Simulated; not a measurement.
# How the lattice of TlBr takes up heat

TlBr (space group Fm3̄m, No. 225); a = 6.422 Å. The phonons behind the curve were computed with LDA by linear response on a 4 × 4 × 4 mesh of wavevectors, at the computed lattice constants.

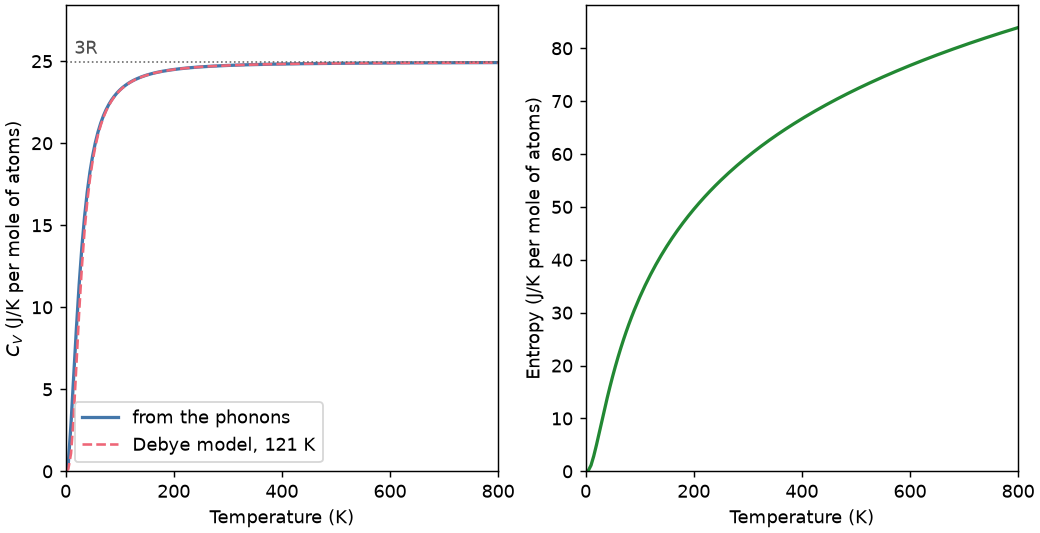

At 300 K the heat capacity is 24.7 J/K per mole of atoms, 99 % of the classical 3R = 24.9. It passes half of the classical value at 27 K. The highest phonon frequency is 114 cm⁻¹, which corresponds to 165 K: far below that temperature the stiffest modes are hardly excited. The dashed line is a Debye model with 121 K, taken from the second moment of the spectrum. It departs most near 15 K, where it is 2.5 J/K lower than the sum over the computed modes. The vibrational entropy at 300 K is 59.5 J/K per mole of atoms. All of this is harmonic, at constant volume.

This is not the usual form of TlBr, which has the space group Pm3̄m.

Cost of the run (DFPT phonons, LDA, TlBr, 2 atoms, k-mesh 8×8×8, cutoff 420 eV, q-mesh 4×4×4): 30 s of wall time on 4 threads of AMD EPYC 9R45 (Zen 5), shared host.
